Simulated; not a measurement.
**Si₂NH (singlet): PBE, r2SCAN, PBE0, B3LYP, wB97M-V, B2PLYP over vertical spin and charge gaps and displaced geometries, cc-pVDZ**

Aim: run Si₂NH (singlet) with these functionals over vertical spin and charge gaps and displaced geometries, and hold them against the top wave-function level at the same points.

The runs use an electronic-structure code, Gaussian basis; cc-pVDZ, all electrons in the functionals, frozen cores in the correlation of double hybrids and RPA.

Plan: PBE, r2SCAN, PBE0, B3LYP, wB97M-V, B2PLYP, at charge 0, singlet; charge 0, triplet; charge 1, doublet; displaced geometry v1; displaced geometry v2.

17 further runs of the same task are left out: 7 that didn't finish, 10 set aside as unsound or not needed.

**1. The geometry**

The geometry is a PBE0/def2-TZVP stationary point (not a proven minimum).

4 atoms, charge 0, spin multiplicity 1.

Atoms are counted from 1 here; the program's logs count them from 0.

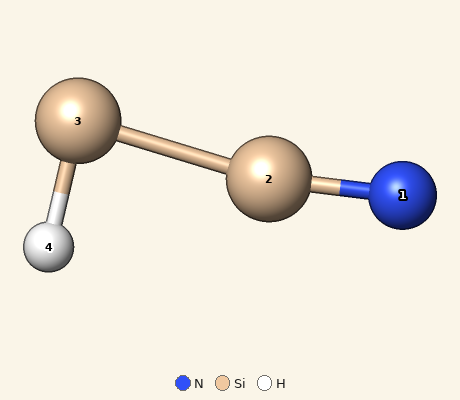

The structure; nitrogen blue, silicon light orange, hydrogen white; atoms are numbered from 1 in the order of the file.

No dispersion term is added; wB97M-V holds VV10 nonlocal correlation. B3LYP takes the VWN-RPA correlation.

The geometry shown and the zero of energy belong to the point charge 0, singlet. The yardstick, UCCSD(T), and other wave-function levels (R restricted, U unrestricted, valence and pair active spaces) come from earlier runs.

**2. PBE, charge 0, singlet**

Input file in.yaml:

```yaml
crystal:
  periodic: [false, false, false]
  atoms:
    - {symbol: N, position_ang: [0.000000, -0.058160, 2.214672]}
    - {symbol: Si, position_ang: [0.000000, 0.085636, 0.645153]}
    - {symbol: Si, position_ang: [0.000000, -0.107473, -1.688146]}
    - {symbol: H, position_ang: [0.000000, 1.416707, -1.713659]}
basis:
  gaussian: {orbitals: cc-pVDZ}
magnetization: {spin_polarized: true, initial_magnetization: 0}
hamiltonian: {xc: {name: PBE}}
output: {orbitals: {seedname: orbitals}}
```

Command:

```console
> dft run in.yaml --threads 1 --pin off --events-out ev --progress --plain --max-ram 2393MiB
```

Standard output, cut to the lines that bear on the results:

```text
Functional definition: PBE
  name "PBE"
  cite "Perdew, Burke & Ernzerhof, Phys. Rev. Lett. 77, 3865 (1996) doi:10.1103/PhysRevLett.77.3865"
  parent pbe
[...]
549 factors; integrals over basis functions are off by at most 1.3e-3 eV
[...]
mean field -17247.38953506 eV, -633.8298747129 hartree, gradient 3.1e-6 eV, S^2 0.000000; 11 other end points of the search recorded, 0 dependent functions left out
reference -17247.38956456 eV, -633.8298757971 hartree; 18, 18 occupied and 37, 37 virtual orbitals, 549 factors
Total energy: -17247.38956456 eV, -633.8298757971 hartree
```

Run time: 8 s. Hardware: 1 thread of Arm Neoverse V2, shared host.

From the report: ⟨S²⟩ of the determinant 0.000 (pure singlet: 0.00).

**3. PBE, charge 0, triplet**

in.yaml, as its differences from that of step 2:

```diff
@@ -9,3 +9,3 @@
   gaussian: {orbitals: cc-pVDZ}
-magnetization: {spin_polarized: true, initial_magnetization: 0}
+magnetization: {spin_polarized: true, initial_magnetization: 2}
 hamiltonian: {xc: {name: PBE}}
```

The command is unchanged.

Standard output, cut to the lines that bear on the results:

```text
Functional definition: PBE
  name "PBE"
  cite "Perdew, Burke & Ernzerhof, Phys. Rev. Lett. 77, 3865 (1996) doi:10.1103/PhysRevLett.77.3865"
  parent pbe
[...]
549 factors; integrals over basis functions are off by at most 1.3e-3 eV
[...]
mean field -17246.57077636 eV, -633.7997858855 hartree, gradient 9.1e-6 eV, S^2 2.037597; 10 other end points of the search recorded, 0 dependent functions left out
reference -17246.57080699 eV, -633.7997870114 hartree; 19, 17 occupied and 36, 38 virtual orbitals, 549 factors
Total energy: -17246.57080699 eV, -633.7997870114 hartree
```

Run time: 7 s. Hardware: 1 thread of Arm Neoverse V2, shared host.

From the report: ⟨S²⟩ of the determinant 2.038 (pure triplet: 2.00).

From charge 0, singlet: +18.9 kcal/mol.

**4. PBE, charge 1, doublet**

in.yaml, as its differences from that of step 3:

```diff
@@ -9,3 +9,4 @@
   gaussian: {orbitals: cc-pVDZ}
-magnetization: {spin_polarized: true, initial_magnetization: 2}
+total_charge: 1
+magnetization: {spin_polarized: true, initial_magnetization: 1}
 hamiltonian: {xc: {name: PBE}}
```

Launched as before.

Standard output, cut to the lines that bear on the results:

```text
Functional definition: PBE
  name "PBE"
  cite "Perdew, Burke & Ernzerhof, Phys. Rev. Lett. 77, 3865 (1996) doi:10.1103/PhysRevLett.77.3865"
  parent pbe
[...]
549 factors; integrals over basis functions are off by at most 1.3e-3 eV
[...]
mean field -17238.21330031 eV, -633.4926543059 hartree, gradient 1.3e-5 eV, S^2 0.787097; 15 other end points of the search recorded, 0 dependent functions left out
reference -17238.21332905 eV, -633.4926553620 hartree; 18, 17 occupied and 37, 38 virtual orbitals, 549 factors
Total energy: -17238.21332905 eV, -633.4926553620 hartree
```

Run time: 9.5 s. Hardware: 1 thread of Arm Neoverse V2, shared host.

From the report: ⟨S²⟩ of the determinant 0.787 (pure doublet: 0.75).

From charge 0, singlet: +211.6 kcal/mol.

**5. PBE, displaced geometry v1**

Input file in.yaml:

```yaml
crystal:
  periodic: [false, false, false]
  atoms:
    - {symbol: N, position_ang: [-0.017478, -0.068544, 2.240625]}
    - {symbol: Si, position_ang: [-0.018311, 0.059109, 0.659952]}
    - {symbol: Si, position_ang: [0.029653, -0.074690, -1.715960]}
    - {symbol: H, position_ang: [-0.073124, 1.386676, -1.711670]}
basis:
  gaussian: {orbitals: cc-pVDZ}
magnetization: {spin_polarized: true, initial_magnetization: 0}
hamiltonian: {xc: {name: PBE}}
output: {orbitals: {seedname: orbitals}}
```

Same command.

Standard output, cut to the lines that bear on the results:

```text
Functional definition: PBE
  name "PBE"
  cite "Perdew, Burke & Ernzerhof, Phys. Rev. Lett. 77, 3865 (1996) doi:10.1103/PhysRevLett.77.3865"
  parent pbe
[...]
549 factors; integrals over basis functions are off by at most 1.3e-3 eV
[...]
mean field -17247.35281346 eV, -633.8285252190 hartree, gradient 3.7e-6 eV, S^2 0.000000; 7 other end points of the search recorded, 0 dependent functions left out
reference -17247.35284311 eV, -633.8285263088 hartree; 18, 18 occupied and 37, 37 virtual orbitals, 549 factors
Total energy: -17247.35284311 eV, -633.8285263088 hartree
```

Run time: 3.6 s. Hardware: 1 thread of Arm Neoverse V2, shared host.

From the report: ⟨S²⟩ of the determinant 0.000 (pure singlet: 0.00).

From charge 0, singlet: +0.8 kcal/mol.

**6. PBE, displaced geometry v2**

Input file in.yaml:

```yaml
crystal:
  periodic: [false, false, false]
  atoms:
    - {symbol: N, position_ang: [0.099942, -0.050852, 2.208445]}
    - {symbol: Si, position_ang: [-0.064933, 0.101317, 0.650520]}
    - {symbol: Si, position_ang: [0.011688, -0.124215, -1.690960]}
    - {symbol: H, position_ang: [0.094796, 1.344695, -1.698259]}
basis:
  gaussian: {orbitals: cc-pVDZ}
magnetization: {spin_polarized: true, initial_magnetization: 0}
hamiltonian: {xc: {name: PBE}}
output: {orbitals: {seedname: orbitals}}
```

Same command.

Standard output, cut to the lines that bear on the results:

```text
Functional definition: PBE
  name "PBE"
  cite "Perdew, Burke & Ernzerhof, Phys. Rev. Lett. 77, 3865 (1996) doi:10.1103/PhysRevLett.77.3865"
  parent pbe
[...]
549 factors; integrals over basis functions are off by at most 1.2e-3 eV
[...]
mean field -17247.33410144 eV, -633.8278375649 hartree, gradient 1.0e-5 eV, S^2 0.000000; 7 other end points of the search recorded, 0 dependent functions left out
reference -17247.33413125 eV, -633.8278386606 hartree; 18, 18 occupied and 37, 37 virtual orbitals, 549 factors
Total energy: -17247.33413125 eV, -633.8278386606 hartree
```

It took 3.1 s on 1 thread of Arm Neoverse V2, shared host.

From the report: ⟨S²⟩ of the determinant 0.000 (pure singlet: 0.00).

From charge 0, singlet: +1.3 kcal/mol.

**7. r2SCAN, charge 0, singlet**

Input file in.yaml:

```yaml
crystal:
  periodic: [false, false, false]
  atoms:
    - {symbol: N, position_ang: [0.000000, -0.058160, 2.214672]}
    - {symbol: Si, position_ang: [0.000000, 0.085636, 0.645153]}
    - {symbol: Si, position_ang: [0.000000, -0.107473, -1.688146]}
    - {symbol: H, position_ang: [0.000000, 1.416707, -1.713659]}
basis:
  gaussian: {orbitals: cc-pVDZ}
magnetization: {spin_polarized: true, initial_magnetization: 0}
hamiltonian: {xc: {name: r2SCAN}}
```

Same command.

Standard output, cut to the lines that bear on the results:

```text
Functional definition: r2SCAN
  name "r2SCAN"
  cite "Furness, Kaplan, Ning, Perdew & Sun, J. Phys. Chem. Lett. 11, 8208 (2020) doi:10.1021/acs.jpclett.0c02405"
  cite "Furness, Kaplan, Ning, Perdew & Sun, J. Phys. Chem. Lett. 11, 9248 (2020) doi:10.1021/acs.jpclett.0c03077"
  parent r2scan
[...]
549 factors; integrals over basis functions are off by at most 1.3e-3 eV
[...]
mean field -17254.51021086 eV, -634.0915547219 hartree, gradient 4.1e-6 eV, S^2 0.250877; 13 other end points of the search recorded, 0 dependent functions left out
reference -17254.51022039 eV, -634.0915550723 hartree; 18, 18 occupied and 37, 37 virtual orbitals, 549 factors
Total energy: -17254.51022039 eV, -634.0915550723 hartree
```

Run time: 28 s. Hardware: 1 thread of Arm Neoverse V2, shared host.

From the report: ⟨S²⟩ of the determinant 0.251 (pure singlet: 0.00).

**8. r2SCAN, charge 0, triplet**

in.yaml, as its differences from that of step 7:

```diff
@@ -9,3 +9,3 @@
   gaussian: {orbitals: cc-pVDZ}
-magnetization: {spin_polarized: true, initial_magnetization: 0}
+magnetization: {spin_polarized: true, initial_magnetization: 2}
 hamiltonian: {xc: {name: r2SCAN}}
```

Launched as before.

Standard output, cut to the lines that bear on the results:

```text
Functional definition: r2SCAN
  name "r2SCAN"
  cite "Furness, Kaplan, Ning, Perdew & Sun, J. Phys. Chem. Lett. 11, 8208 (2020) doi:10.1021/acs.jpclett.0c02405"
  cite "Furness, Kaplan, Ning, Perdew & Sun, J. Phys. Chem. Lett. 11, 9248 (2020) doi:10.1021/acs.jpclett.0c03077"
  parent r2scan
[...]
549 factors; integrals over basis functions are off by at most 1.3e-3 eV
[...]
mean field -17253.90490883 eV, -634.0693102826 hartree, gradient 6.3e-6 eV, S^2 2.093731; 8 other end points of the search recorded, 0 dependent functions left out
reference -17253.90491853 eV, -634.0693106391 hartree; 19, 17 occupied and 36, 38 virtual orbitals, 549 factors
Total energy: -17253.90491853 eV, -634.0693106391 hartree
```

Wall time 19 s (1 thread of Arm Neoverse V2, shared host).

From the report: ⟨S²⟩ of the determinant 2.094 (pure triplet: 2.00).

From charge 0, singlet: +14.0 kcal/mol.

**9. r2SCAN, charge 1, doublet**

in.yaml, as its differences from that of step 8:

```diff
@@ -9,3 +9,5 @@
   gaussian: {orbitals: cc-pVDZ}
-magnetization: {spin_polarized: true, initial_magnetization: 2}
+total_charge: 1
+magnetization: {spin_polarized: true, initial_magnetization: 1}
 hamiltonian: {xc: {name: r2SCAN}}
+output: {forces: true}
```

The command is unchanged.

Standard output:

```text
Functional definition: r2SCAN
  name "r2SCAN"
  cite "Furness, Kaplan, Ning, Perdew & Sun, J. Phys. Chem. Lett. 11, 8208 (2020) doi:10.1021/acs.jpclett.0c02405"
  cite "Furness, Kaplan, Ning, Perdew & Sun, J. Phys. Chem. Lett. 11, 9248 (2020) doi:10.1021/acs.jpclett.0c03077"
  parent r2scan
  parameter k0 = 0.174
  parameter k1 = 0.065
  parameter a1 = 4.9479
  exchange = r2scan_x(k0 = k0, k1 = k1, a1 = a1)
  correlation = r2scan_c
549 factors; integrals over basis functions are off by at most 1.3e-3 eV
mean field evaluation 1: about -17206.8111 eV, gradient 7.9e1 eV
mean field evaluation 2: about -16892.7777 eV, gradient 1.3e2 eV
mean field evaluation 4: about -17193.3121 eV, gradient 6.2e1 eV
mean field evaluation 8: about -17245.3549 eV, gradient 1.0e0 eV
mean field evaluation 16: about -17245.3731 eV, gradient 2.4e-2 eV
mean field evaluation 32: about -17245.3731 eV, gradient 5.4e-5 eV
mean field evaluation 64: about -17244.9403 eV, gradient 3.5e-2 eV
mean field evaluation 96: about -17245.2514 eV, gradient 5.8e-1 eV
mean field -17245.37314598 eV, -633.7557737811 hartree, gradient 1.2e-5 eV, S^2 0.823256; 12 other end points of the search recorded, 0 dependent functions left out
the calculation of the forces begins
reference -17245.37315577 eV, -633.7557741407 hartree; 18, 17 occupied and 37, 38 virtual orbitals, 549 factors
Total energy: -17245.37315577 eV, -633.7557741407 hartree
Atom 0 at     0.000000    -0.058160     2.214672 Å, force     0.000000    -0.376311     3.988411 eV/Å
Atom 1 at     0.000000     0.085636     0.645153 Å, force    -0.000000     0.428711    -3.543456 eV/Å
Atom 2 at     0.000000    -0.107473    -1.688146 Å, force     0.000000    -0.202171    -0.455068 eV/Å
Atom 3 at     0.000000     1.416707    -1.713659 Å, force    -0.000000     0.149770     0.010113 eV/Å
Dipole moment:    -0.000000     0.069488    -0.898687 e Å
```

Wall time 25 s (1 thread of Arm Neoverse V2, shared host).

From the report: ⟨S²⟩ of the determinant 0.823 (pure doublet: 0.75).

From charge 0, singlet: +210.7 kcal/mol.

**10. r2SCAN, displaced geometry v1**

Input file in.yaml:

```yaml
crystal:
  periodic: [false, false, false]
  atoms:
    - {symbol: N, position_ang: [-0.017478, -0.068544, 2.240625]}
    - {symbol: Si, position_ang: [-0.018311, 0.059109, 0.659952]}
    - {symbol: Si, position_ang: [0.029653, -0.074690, -1.715960]}
    - {symbol: H, position_ang: [-0.073124, 1.386676, -1.711670]}
basis:
  gaussian: {orbitals: cc-pVDZ}
magnetization: {spin_polarized: true, initial_magnetization: 0}
hamiltonian: {xc: {name: r2SCAN}}
```

Same command.

Standard output, cut to the lines that bear on the results:

```text
Functional definition: r2SCAN
  name "r2SCAN"
  cite "Furness, Kaplan, Ning, Perdew & Sun, J. Phys. Chem. Lett. 11, 8208 (2020) doi:10.1021/acs.jpclett.0c02405"
  cite "Furness, Kaplan, Ning, Perdew & Sun, J. Phys. Chem. Lett. 11, 9248 (2020) doi:10.1021/acs.jpclett.0c03077"
  parent r2scan
[...]
549 factors; integrals over basis functions are off by at most 1.3e-3 eV
[...]
mean field -17254.47508704 eV, -634.0902639454 hartree, gradient 8.9e-6 eV, S^2 0.247401; 12 other end points of the search recorded, 0 dependent functions left out
reference -17254.47509656 eV, -634.0902642953 hartree; 18, 18 occupied and 37, 37 virtual orbitals, 549 factors
Total energy: -17254.47509656 eV, -634.0902642953 hartree
```

Run time: 19 s. Hardware: 1 thread of Arm Neoverse V2, shared host.

From the report: ⟨S²⟩ of the determinant 0.247 (pure singlet: 0.00).

From charge 0, singlet: +0.8 kcal/mol.

**11. r2SCAN, displaced geometry v2**

Input file in.yaml:

```yaml
crystal:
  periodic: [false, false, false]
  atoms:
    - {symbol: N, position_ang: [0.099942, -0.050852, 2.208445]}
    - {symbol: Si, position_ang: [-0.064933, 0.101317, 0.650520]}
    - {symbol: Si, position_ang: [0.011688, -0.124215, -1.690960]}
    - {symbol: H, position_ang: [0.094796, 1.344695, -1.698259]}
basis:
  gaussian: {orbitals: cc-pVDZ}
magnetization: {spin_polarized: true, initial_magnetization: 0}
hamiltonian: {xc: {name: r2SCAN}}
```

The command is unchanged.

Standard output, cut to the lines that bear on the results:

```text
Functional definition: r2SCAN
  name "r2SCAN"
  cite "Furness, Kaplan, Ning, Perdew & Sun, J. Phys. Chem. Lett. 11, 8208 (2020) doi:10.1021/acs.jpclett.0c02405"
  cite "Furness, Kaplan, Ning, Perdew & Sun, J. Phys. Chem. Lett. 11, 9248 (2020) doi:10.1021/acs.jpclett.0c03077"
  parent r2scan
[...]
549 factors; integrals over basis functions are off by at most 1.2e-3 eV
[...]
mean field -17254.46335550 eV, -634.0898328192 hartree, gradient 7.1e-6 eV, S^2 0.238767; 12 other end points of the search recorded, 0 dependent functions left out
reference -17254.46336508 eV, -634.0898331712 hartree; 18, 18 occupied and 37, 37 virtual orbitals, 549 factors
Total energy: -17254.46336508 eV, -634.0898331712 hartree
```

Wall time 17 s (1 thread of Arm Neoverse V2, shared host).

From the report: ⟨S²⟩ of the determinant 0.239 (pure singlet: 0.00).

From charge 0, singlet: +1.1 kcal/mol.

**12. PBE0, charge 0, singlet**

Input file in.yaml:

```yaml
crystal:
  periodic: [false, false, false]
  atoms:
    - {symbol: N, position_ang: [0.000000, -0.058160, 2.214672]}
    - {symbol: Si, position_ang: [0.000000, 0.085636, 0.645153]}
    - {symbol: Si, position_ang: [0.000000, -0.107473, -1.688146]}
    - {symbol: H, position_ang: [0.000000, 1.416707, -1.713659]}
basis:
  gaussian: {orbitals: cc-pVDZ}
magnetization: {spin_polarized: true, initial_magnetization: 0}
hamiltonian: {xc: {name: PBE0}}
output: {orbitals: {seedname: orbitals}}
```

Same command.

Standard output, cut to the lines that bear on the results:

```text
Functional definition: PBE0
  name "PBE0"
  cite "Adamo & Barone, J. Chem. Phys. 110, 6158 (1999) doi:10.1063/1.478522"
  cite "Perdew, Burke & Ernzerhof, Phys. Rev. Lett. 77, 3865 (1996) doi:10.1103/PhysRevLett.77.3865"
  parent pbe
[...]
549 factors; integrals over basis functions are off by at most 1.3e-3 eV
[...]
mean field -17248.28784428 eV, -633.8628869679 hartree, gradient 2.9e-6 eV, S^2 0.327231; 6 other end points of the search recorded, 0 dependent functions left out
reference -17248.28786678 eV, -633.8628877949 hartree; 18, 18 occupied and 37, 37 virtual orbitals, 549 factors
Total energy: -17248.28786678 eV, -633.8628877949 hartree
```

Run time: 6 s. Hardware: 1 thread of Arm Neoverse V2, shared host.

From the report: ⟨S²⟩ of the determinant 0.327 (pure singlet: 0.00).

**13. PBE0, charge 0, triplet**

in.yaml, as its differences from that of step 12:

```diff
@@ -9,3 +9,3 @@
   gaussian: {orbitals: cc-pVDZ}
-magnetization: {spin_polarized: true, initial_magnetization: 0}
+magnetization: {spin_polarized: true, initial_magnetization: 2}
 hamiltonian: {xc: {name: PBE0}}
```

Launched as before.

Standard output, cut to the lines that bear on the results:

```text
Functional definition: PBE0
  name "PBE0"
  cite "Adamo & Barone, J. Chem. Phys. 110, 6158 (1999) doi:10.1063/1.478522"
  cite "Perdew, Burke & Ernzerhof, Phys. Rev. Lett. 77, 3865 (1996) doi:10.1103/PhysRevLett.77.3865"
  parent pbe
[...]
549 factors; integrals over basis functions are off by at most 1.3e-3 eV
[...]
mean field -17247.62090385 eV, -633.8383773590 hartree, gradient 1.3e-5 eV, S^2 2.093151; 5 other end points of the search recorded, 0 dependent functions left out
reference -17247.62092681 eV, -633.8383782029 hartree; 19, 17 occupied and 36, 38 virtual orbitals, 549 factors
Total energy: -17247.62092681 eV, -633.8383782029 hartree
```

Run time: 4.7 s. Hardware: 1 thread of Arm Neoverse V2, shared host.

From the report: ⟨S²⟩ of the determinant 2.093 (pure triplet: 2.00).

From charge 0, singlet: +15.4 kcal/mol.

(Continued in part 2 of 3.)
